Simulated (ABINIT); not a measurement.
Positron calculation, with input and output: RhTe (part 1 of 2)

- system: RhTe (P6₃/mmc, 4 atoms in the cell)
- method: Kohn-Sham DFT of a periodic cell, LDA, JTH PAW LDA v2.0, no spin polarisation (ABINIT 10.8.3)

The structure derives from an entry of the Crystallography Open Database.

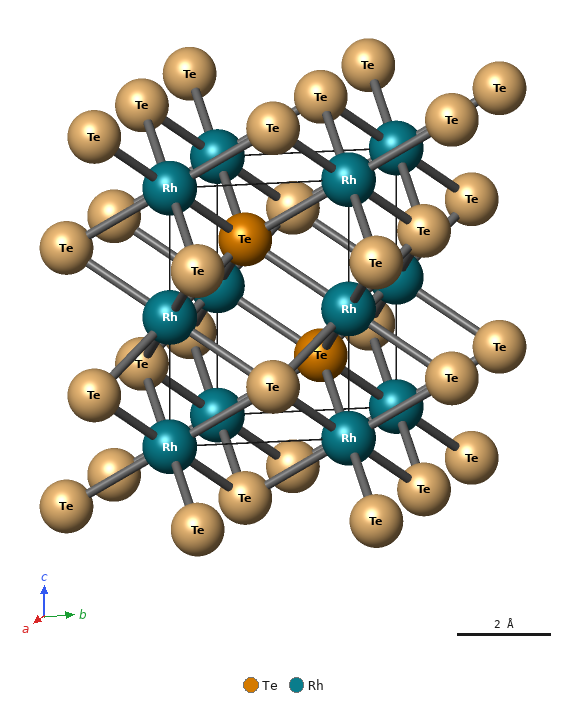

Fig. 1: The structure as given in the input (ball-and-stick view of the cell of the calculation, seen slightly off an axis; neighbours outside the cell are drawn fainter). An atom can appear more than once, as a periodic image.

## The input
```
ndtset 2

pp_dirpath "./"
pseudos "Te.LDA_PW-JTH.xml, Rh.LDA_PW-JTH.xml"

acell 3.99 3.99 5.66 Angstrom
rprim
     1.0000000000     0.0000000000     0.0000000000
    -0.5000000000     0.8660254038     0.0000000000
     0.0000000000     0.0000000000     1.0000000000
ntypat 2
znucl 52 45
natom 4
typat 1 1 2 2
xred
            2/3            1/3            3/4
            1/3            2/3            1/4
            0.0            0.0            1/2
            0.0            0.0            0.0

ecut 13.0
pawecutdg 26.0

ixc 7

nstep 80

iomode 3
prteig 0
prtebands 0
prtwf 0

kptopt1 1
ngkpt1 6 6 4
nshiftk1 1
shiftk1 0.0 0.0 0.0
nband1 28
occopt1 3
tsmear1 0.05 eV
tolvrs1 1.0e-10
prtden1 1

positron2 1
ixcpositron2 1
getden2 1
kptopt2 0
nkpt2 1
kpt2 0.0 0.0 0.0
nband2 1
occopt2 2
occ2 1.0
posocc2 1.0
toldfe2 1.0e-7
nline2 10
nnsclo2 2
optforces2 0
optstress2 0
prtden2 0
```

Run as:
```bash
abinit run.abi > log 2>&1
```

## The program's output
```
.Version 10.8.3 of ABINIT
 DATASET    1 : space group P6_3/m m c (#194); Bravais hP (primitive hexag.)
================================================================================
 Values of the parameters that define the memory need for DATASET  1.
     intxc =       0    ionmov =       0      iscf =      17    lmnmax =      18
     lnmax =       6     mgfft =      36  mpssoang =       3    mqgrid =    3001
     natom =       4  nloc_mem =       2    nspden =       1   nspinor =       1
    nsppol =       1      nsym =      24    n1xccc =       1    ntypat =       2
    occopt =       3   xclevel =       1
       mpw =        1200          nfft =       26244          nkpt =          21
 PAW method is used; the additional fine FFT grid is defined by:
   mgfftf=        50    nfftf =     64800
================================================================================
================================================================================

 DATASET    2 : space group P6_3/m m c (#194); Bravais hP (primitive hexag.)
================================================================================
 Values of the parameters that define the memory need for DATASET  2.
     intxc =       0    ionmov =       0      iscf =      17    lmnmax =      18
     lnmax =       6     mgfft =      36  mpssoang =       3    mqgrid =    3001
     natom =       4  nloc_mem =       2    nspden =       1   nspinor =       1
    nsppol =       1      nsym =      24    n1xccc =       1    ntypat =       2
    occopt =       2   xclevel =       1
       mpw =         585          nfft =       26244          nkpt =           1
 PAW method is used; the additional fine FFT grid is defined by:
   mgfftf=        50    nfftf =     64800
================================================================================
================================================================================

--------------------------------------------------------------------------------
------------- Echo of variables that govern the present computation ------------
--------------------------------------------------------------------------------
 -outvars: echo values of preprocessed input variables --------
            acell      7.5400072424E+00  7.5400072424E+00  1.0695849873E+01 Bohr
              amu      1.27600000E+02  1.02905500E+02
             ecut      1.30000000E+01 Hartree
           getden1          0
           getden2          1
              ixc           7
           jdtset        1    2
           kptopt1          1
           kptopt2          0
         kptrlatt        6    0    0      0    6    0      0    0    4
          kptrlen1     4.27833995E+01
          kptrlen2     3.00000000E+01
            natom           4
            nband1         28
            nband2          1
           ndtset           2
            ngfft          27      27      36
          ngfftdg          36      36      50
             nkpt1         21
             nkpt2          1
            nline1          4
            nline2         10
           nnsclo1          0
           nnsclo2          2
            nstep          80
             nsym          24
           ntypat           2
           occopt1          3
           occopt2          2
        optforces1          2
        optforces2          0
        optstress1          1
        optstress2          0
        pawecutdg      2.60000000E+01 Hartree
         positron1          0
         positron2          1
           prtden1          1
           prtden2          0
        prtebands           0
           prteig           0
            prtwf           0
            rprim      1.0000000000E+00  0.0000000000E+00  0.0000000000E+00
                      -5.0000000000E-01  8.6602540380E-01  0.0000000000E+00
                       0.0000000000E+00  0.0000000000E+00  1.0000000000E+00
           shiftk1     0.00000000E+00  0.00000000E+00  0.00000000E+00
           shiftk2     5.00000000E-01  5.00000000E-01  5.00000000E-01
          spgroup         194
           toldfe1     0.00000000E+00 Hartree
           toldfe2     1.00000000E-07 Hartree
           tolvrs1     1.00000000E-10
           tolvrs2     0.00000000E+00
           tsmear1     1.83746611E-03 Hartree
           tsmear2     1.00000000E-02 Hartree
            typat      1  1  2  2
           useylm           1
           xangst      1.9950000000E+00  1.1518137871E+00  4.2450000000E+00
                      -9.0082639256E-18  2.3036275741E+00  1.4150000000E+00
                       0.0000000000E+00  0.0000000000E+00  2.8300000000E+00
                       0.0000000000E+00  0.0000000000E+00  0.0000000000E+00
            xcart      3.7700036212E+00  2.1766126056E+00  8.0218874045E+00
                      -1.7023151689E-17  4.3532252112E+00  2.6739624682E+00
                       0.0000000000E+00  0.0000000000E+00  5.3479249363E+00
                       0.0000000000E+00  0.0000000000E+00  0.0000000000E+00
             xred      6.6666666667E-01  3.3333333333E-01  7.5000000000E-01
                       3.3333333333E-01  6.6666666667E-01  2.5000000000E-01
                       0.0000000000E+00  0.0000000000E+00  5.0000000000E-01
                       0.0000000000E+00  0.0000000000E+00  0.0000000000E+00
            znucl       52.00000   45.00000

================================================================================

 chkinp: Checking input parameters for consistency, jdtset=   1.

 chkinp: Checking input parameters for consistency, jdtset=   2.

================================================================================
== DATASET  1 ==================================================================

--- !DatasetInfo
iteration_state: {dtset: 1, }
dimensions: {natom: 4, nkpt: 21, mband: 28, nsppol: 1, nspinor: 1, nspden: 1, mpw: 1200, }
cutoff_energies: {ecut:  13.0, pawecutdg:  26.0, }
electrons: {nelect:   4.60000000E+01, charge:   0.00000000E+00, occopt:   3.00000000E+00, tsmear:   1.83746611E-03, }
meta: {optdriver: 0, ionmov: 0, optcell: 0, iscf: 17, paral_kgb: 0, }
...

 Exchange-correlation functional for the present dataset will be:
  LDA: Perdew-Wang 92 LSD fit to Ceperley-Alder data - ixc=7
  J.P.Perdew and Y.Wang, PRB 45, 13244 (1992)

 Real(R)+Recip(G) space primitive vectors, cartesian coordinates (Bohr,Bohr^-1):
 R(1)=  7.5400072  0.0000000  0.0000000  G(1)=  0.1326259  0.0765716  0.0000000
 R(2)= -3.7700036  6.5298378  0.0000000  G(2)=  0.0000000  0.1531432  0.0000000
 R(3)=  0.0000000  0.0000000 10.6958499  G(3)=  0.0000000  0.0000000  0.0934942
 Unit cell volume ucvol=  5.2661043E+02 bohr^3
 Angles (23,13,12)=  9.00000000E+01  9.00000000E+01  1.20000000E+02 degrees

 Coarse grid specifications (used for wave-functions):

 getcut: wavevector=  0.0000  0.0000  0.0000  ngfft=  27  27  36
         ecut(hartree)=     13.000   => boxcut(ratio)=   2.07372

 Fine grid specifications (used for densities):

 getcut: wavevector=  0.0000  0.0000  0.0000  ngfft=  36  36  50
         ecut(hartree)=     26.000   => boxcut(ratio)=   2.03659

--- Pseudopotential description ------------------------------------------------
- pspini: atom type   1  psp file is ./Te.LDA_PW-JTH.xml
 Pseudopotential format is: paw10
 basis_size (lnmax)=  4 (lmn_size=  8), orbitals=   0   0   1   1
 Spheres core radius: rc_sph= 2.31107438
 Shapefunction is SIN type: shapef(r)=[sin(pi*r/rshp)/(pi*r/rshp)]**2
 Radius for shape functions =  2.10488624
 Compensation charge density is not taken into account in XC energy/potential

- pspini: atom type   2  psp file is ./Rh.LDA_PW-JTH.xml
 Pseudopotential format is: paw10
 basis_size (lnmax)=  6 (lmn_size= 18), orbitals=   0   0   1   1   2   2
 Spheres core radius: rc_sph= 2.21251062
 Shapefunction is SIN type: shapef(r)=[sin(pi*r/rshp)/(pi*r/rshp)]**2
 Radius for shape functions =  2.00372819
 Compensation charge density is not taken into account in XC energy/potential

   1.20127293E+04                                ecore*ucvol(ha*bohr**3)
--------------------------------------------------------------------------------

================================================================================

--- !BeginCycle
iteration_state: {dtset: 1, }
solver: {iscf: 17, nstep: 80, nline: 4, wfoptalg: 10, }
tolerances: {tolvrs: 1.00E-10, }
...

     iter   Etot(hartree)      deltaE(h)  residm     nres2
 ETOT  1  -237.40273358730    -2.374E+02 8.108E+00 1.302E+01
 ETOT  2  -240.43596319460    -3.033E+00 6.404E-02 3.147E+01
 ETOT  3  -240.24561872674     1.903E-01 3.421E-02 1.413E+00
 ETOT  4  -240.24347500678     2.144E-03 7.208E-02 6.030E-01
 ETOT  5  -240.23916629211     4.309E-03 3.382E-03 8.895E-02
 ETOT  6  -240.23842458117     7.417E-04 2.290E-03 3.647E-03
 ETOT  7  -240.23843236032    -7.779E-06 2.168E-03 7.994E-04
 ETOT  8  -240.23842969183     2.668E-06 1.176E-03 2.752E-05
 ETOT  9  -240.23842964038     5.145E-08 1.062E-03 1.335E-05
 ETOT 10  -240.23842955663     8.374E-08 5.204E-04 7.359E-07
 ETOT 11  -240.23842955169     4.939E-09 4.824E-04 4.828E-08
 ETOT 12  -240.23842955146     2.384E-10 2.444E-04 1.461E-09
 ETOT 13  -240.23842955145     2.615E-12 2.851E-04 2.755E-10
 ETOT 14  -240.23842955145     6.821E-13 1.371E-04 5.533E-12

 At SCF step   14       nres2   =  5.53E-12 < tolvrs=  1.00E-10 =>converged.

 Cartesian components of stress tensor (hartree/bohr^3)
  sigma(1 1)=  4.91533926E-05  sigma(3 2)=  0.00000000E+00
  sigma(2 2)=  4.91533910E-05  sigma(3 1)=  0.00000000E+00
  sigma(3 3)=  7.25071054E-05  sigma(2 1)=  0.00000000E+00

--- !ResultsGS
iteration_state: {dtset: 1, }
comment   : Summary of ground state results
lattice_vectors:
- [  7.5400072,   0.0000000,   0.0000000, ]
- [ -3.7700036,   6.5298378,   0.0000000, ]
- [  0.0000000,   0.0000000,  10.6958499, ]
lattice_lengths: [   7.54001,    7.54001,   10.69585, ]
lattice_angles: [ 90.000,  90.000, 120.000, ] # degrees, (23, 13, 12)
lattice_volume:   5.2661043E+02
convergence: {deltae:  6.821E-13, res2:  5.533E-12, residm:  1.371E-04, diffor: null, }
etotal    :  -2.40238430E+02
entropy   :   0.00000000E+00
fermie    :   2.84596917E-02
cartesian_stress_tensor: # hartree/bohr^3
- [  4.91533926E-05,   0.00000000E+00,   0.00000000E+00, ]
- [  0.00000000E+00,   4.91533910E-05,   0.00000000E+00, ]
- [  0.00000000E+00,   0.00000000E+00,   7.25071054E-05, ]
pressure_GPa:  -1.6752E+00
xred      :
- [  6.6667E-01,   3.3333E-01,   7.5000E-01, Te]
- [  3.3333E-01,   6.6667E-01,   2.5000E-01, Te]
- [  0.0000E+00,   0.0000E+00,   5.0000E-01, Rh]
- [  0.0000E+00,   0.0000E+00,   0.0000E+00, Rh]
cartesian_forces: # hartree/bohr
- [ -3.57114408E-29,   4.74214229E-28,  -0.00000000E+00, ]
- [  1.07134322E-28,  -4.32978209E-28,  -0.00000000E+00, ]
- [ -3.57114408E-29,  -2.06180100E-29,  -0.00000000E+00, ]
- [ -3.57114408E-29,  -2.06180100E-29,  -0.00000000E+00, ]
force_length_stats: {min:   4.12360199E-29, max:   4.75556981E-28, mean:   2.51016193E-28, }
...

 Integrated electronic density in atomic spheres:
 ------------------------------------------------
 Atom  Sphere_radius  Integrated_density
    1        2.31107          3.11829128
    2        2.31107          3.11829128
    3        2.21251         14.97347702
    4        2.21251         14.97347702

================================================================================

 ----iterations are completed or convergence reached----

 Mean square residual over all n,k,spin=   78.119E-08; max=  13.709E-05
 reduced coordinates (array xred) for    4 atoms
       0.666666666667      0.333333333333      0.750000000000
       0.333333333333      0.666666666667      0.250000000000
       0.000000000000      0.000000000000      0.500000000000
       0.000000000000      0.000000000000      0.000000000000
 rms dE/dt=  1.3553E-27; max dE/dt=  3.2312E-27; dE/dt below (all hartree)
    1       0.000000000000     -0.000000000000      0.000000000000
    2      -0.000000000000      0.000000000000      0.000000000000
    3       0.000000000000      0.000000000000      0.000000000000
    4       0.000000000000      0.000000000000      0.000000000000

 cartesian coordinates (angstrom) at end:
    1      1.99500000000000     1.15181378705400     4.24500000000000
    2     -0.00000000000000     2.30362757410800     1.41500000000000
    3      0.00000000000000     0.00000000000000     2.83000000000000
    4      0.00000000000000     0.00000000000000     0.00000000000000

 cartesian forces (hartree/bohr) at end:
    1     -0.00000000000000     0.00000000000000    -0.00000000000000
    2      0.00000000000000    -0.00000000000000    -0.00000000000000
    3     -0.00000000000000    -0.00000000000000    -0.00000000000000
    4     -0.00000000000000    -0.00000000000000    -0.00000000000000
 frms,max,avg= 1.8896718E-28 4.7421423E-28   0.000E+00  0.000E+00  0.000E+00 h/b
```

The ABINIT run behind this (4 atoms in its input) took 17 s of wall time on one thread of AMD EPYC 9R45 (Zen 5). The host was shared, so the time is rough.
